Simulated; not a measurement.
# Counting the atoms in a cell of BaOsO₃

BaOsO₃, cubic, space group Pm3̄m (No. 221), a = 3.986 Å. The picture shows the structure after relaxing cell and atoms with PBEsol.

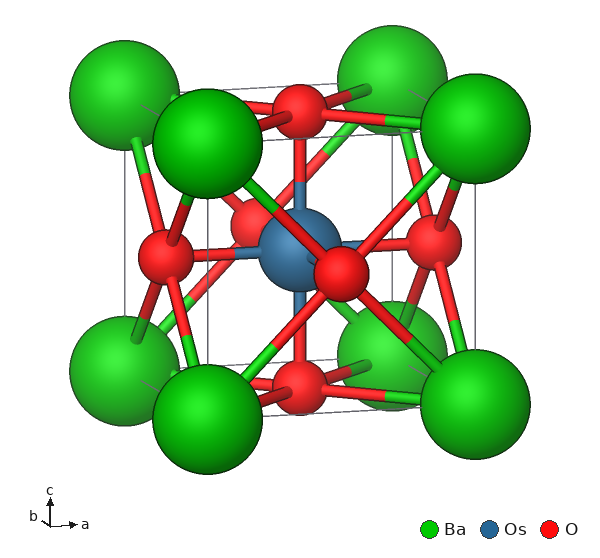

An atom on a face belongs half to this cell, one on an edge a quarter and one at a corner an eighth, since the neighbouring cells share it. That gives:

| element | place | drawn | share of each | atoms |
| --- | --- | --- | --- | --- |
| Ba | at a corner | 8 | 1/8 | 1 |
| Os | inside | 1 | 1 | 1 |
| O | on a face | 6 | 1/2 | 3 |

So the cell holds 1 Ba, 1 Os and 3 O, which is one formula unit of BaOsO₃.

Its volume is 63.33 Å³ and the atoms in it weigh 375.55 u, so the density is 375.55 × 1.6605 / 63.33 = 9.85 g/cm³.

Whether BaOsO₃ takes this structure at room conditions isn't tested here.

Cost of the run (cell relaxation, PBEsol, BaOsO3, 5 atoms, k-mesh 10×10×10, cutoff 420 eV): 6.7 s of wall time on 4 threads of Arm Neoverse V1, shared host.
